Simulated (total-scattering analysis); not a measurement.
# The rock-salt solid solution Na(I₀.₅₈,Cl₀.₄₂) from 200 to 1620 K: peaks of G(r) and thermal motion

512 atoms of the rock-salt solid solution Na(I₀.₅₈,Cl₀.₄₂) were heated step by step at zero pressure. The method: classical molecular dynamics, Lennard-Jones and Coulomb ion parameters for SPC/E (Joung and Cheatham, J. Phys. Chem. B 112, 9020 (2008)), full charges. On the left stands the X-ray G(r) at four temperatures, each an average over 5.2 ps, on the right the mean square displacement along one direction. The run at 960 K is left out, neither a sound crystal nor a full liquid.

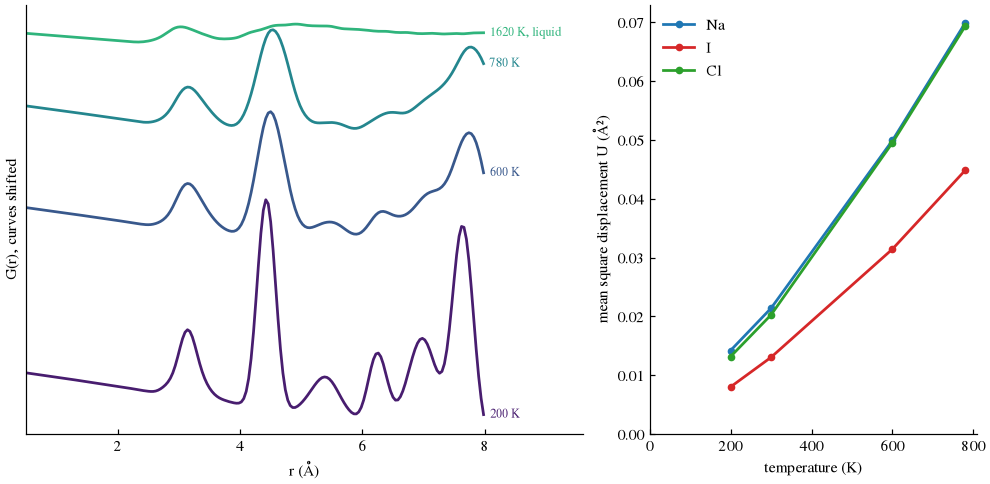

The peaks of G(r) are the distances between atoms; small ripples between them can come from the limited range of Q. Heating makes them wider and lower, since every atom swings further: U of Na grows from 0.014 Å² at 200 K to 0.070 Å² at 780 K. Over that range T rises 3.9-fold and U between 4.9-fold (Na) and 5.6-fold (I), more than in proportion, since the vibrations aren't quite harmonic. The motion is classical, so U goes to zero with the temperature; real atoms keep their zero-point motion. The crystal still holds at 780 K, and the run at 1620 K is liquid. A periodic crystal has no surface where melting could begin and overheats, so these runs only say that the potential's melting point lies below 1620 K.

Values given without a source come from calculations.

Cost of the run (LAMMPS, dynamics of 58500 steps in all, Na256I149Cl107, 512 atoms): 79 s of wall time on 1 thread of Arm Neoverse V2, shared host.
